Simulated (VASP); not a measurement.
# Electronic density of states of Ni, spin by spin

Nickel (Ni), cubic, space group Fm3̄m (No. 225), with a = 3.473 Å. Calculated in VASP with the r²SCAN functional (16 × 16 × 16 k-points). The cell was relaxed with r²SCAN. Zero is the Fermi level. The minority spin is drawn downwards.

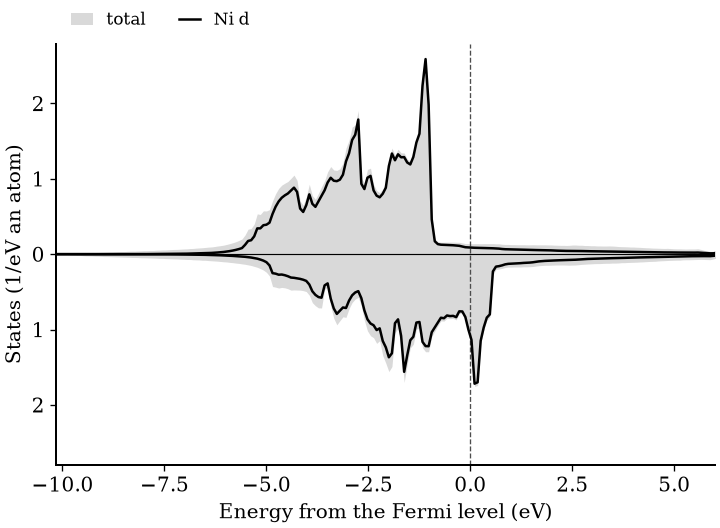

The majority spin holds 0.71 more electrons an atom than the minority spin, so the spin moment is 0.71 μB. At the Fermi level the majority spin has 0.14 and the minority spin 1.1 states per eV and atom, 8.0 times as many in the minority spin. Centres of the Ni d states: −2.4 eV for the majority spin and −1.4 eV for the minority spin, so exchange splits them by 1.0 eV. Of the few simple magnetic orders tried, parallel moments have the lowest energy. The curves by orbital count only what lies inside spheres round the atoms.

Run time: 13 s on 4 MPI ranks of Intel Xeon 6975P-C (Granite Rapids), shared host (VASP, SCF and DOS, r2SCAN, spin-polarised, Ni, 1 atom, k-mesh 16×16×16, cutoff 400 eV).
